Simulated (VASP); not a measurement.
# The band structure of PbTe, by element

PbTe in the cubic space group Fm3̄m, a = 6.462 Å. An LDA calculation with spin–orbit coupling by VASP (a plane-wave cutoff of 350 eV and 6 × 6 × 6 k-points). The size of the dots shows how much of each state lies on each element, as shares of the weight projected on atoms.

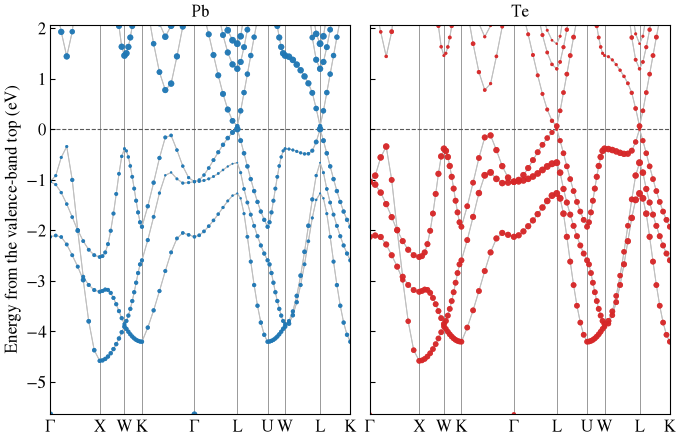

At the valence-band top, at L, 81 % of the weight lies on Pb and 19 % on Te. At the conduction-band bottom, at L, 62 % of the weight lies on Te and 38 % on Pb. Both band edges lie at L on this path. The smallest gap on the path, 0.06 eV, is a vertical one to within 0.01 eV.

Cost of the run (VASP, SCF and bands, LDA, spin-orbit, TePb, 2 atoms, k-mesh 6×6×6, cutoff 350 eV): 35 s of wall time on 4 MPI ranks of AMD EPYC 9R14 (Zen 4), shared host.
